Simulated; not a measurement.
# How the atoms of MoS₂ vibrate

MoS₂, trigonal, space group R3m (No. 160), with a = 3.127 Å and c = 17.969 Å. Drawn are three of the zone-centre modes. The arrows give direction and relative size of each atom's displacement. Modes computed with LDA by linear response (a plane-wave cutoff of 1088 eV and 9 × 9 × 9 k-points).

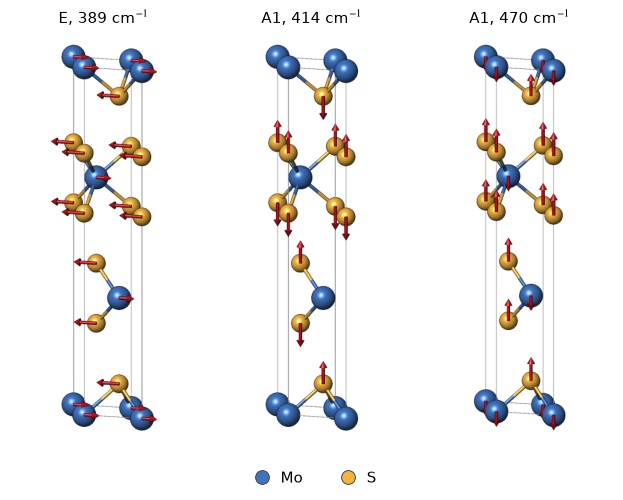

The E mode at 389 cm⁻¹ is twofold, so the motion can also point elsewhere; in it S has 60 % of the kinetic energy. It absorbs infrared light. The A1 mode at 414 cm⁻¹: the Mo atom stays at rest and the S atoms move. The A1 mode at 470 cm⁻¹: S has 60 % of the kinetic energy. It absorbs infrared light. The electric field that a polar vibration sets up near the zone centre splits off a longitudinal mode at a higher frequency, which isn't drawn here.

Cost of the run (DFPT phonons, LDA, MoS2, 3 atoms, k-mesh 9×9×9, cutoff 1088.5 eV): 5.1 min of wall time on 4 threads of Arm Neoverse V2, shared host.
